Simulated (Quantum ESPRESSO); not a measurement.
# NaI: infrared lines

NaI, cubic, space group Fm3̄m (No. 225); a = 6.365 Å. The modes were computed with PBE+D3(BJ) in Quantum ESPRESSO (a plane-wave cutoff of 612 eV and 8 × 8 × 8 k-points), at the computed lattice constants. Each line is drawn with a width of 4 cm⁻¹, chosen for the plot; the lines are those of transverse modes, and the longitudinal ones of polar modes lie higher.

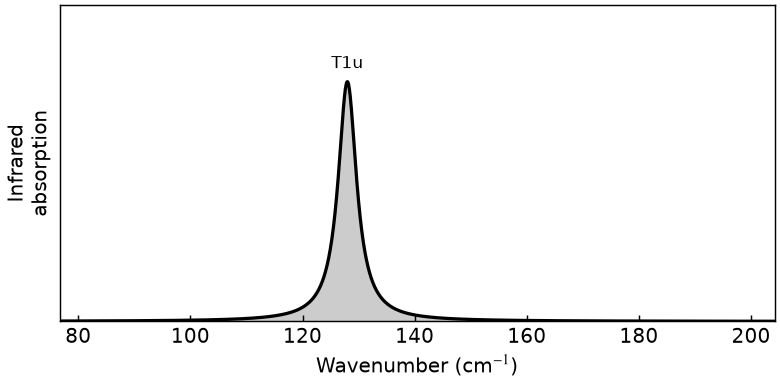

With two atoms in the primitive cell there are 3 optical modes. The two transverse ones lie at 128.0 cm⁻¹; the longitudinal one is lifted by its electric field.

Measured cost of this study's runs, whether or not they are used above (PBE+D3(BJ), NaI, 2 atoms, k-mesh 8×8×8, cutoff 45 Ry), on shared hosts:

| program | run | hardware | wall time |
| --- | --- | --- | --- |
| Quantum ESPRESSO's pw.x | SCF | 4 MPI ranks of Arm Neoverse V1 | 7.1 s |
| Quantum ESPRESSO's ph.x | phonons by linear response | 4 MPI ranks of Arm Neoverse V1 | 1.9 min |
| Quantum ESPRESSO's dynmat.x | zone-centre modes, IR and Raman | 1 thread of Arm Neoverse V1 | 0.45 s |

Each time is that of one step. Some steps read the files of earlier runs, which need not all be listed here.

[This study's Quantum ESPRESSO runs used version 7.5.]
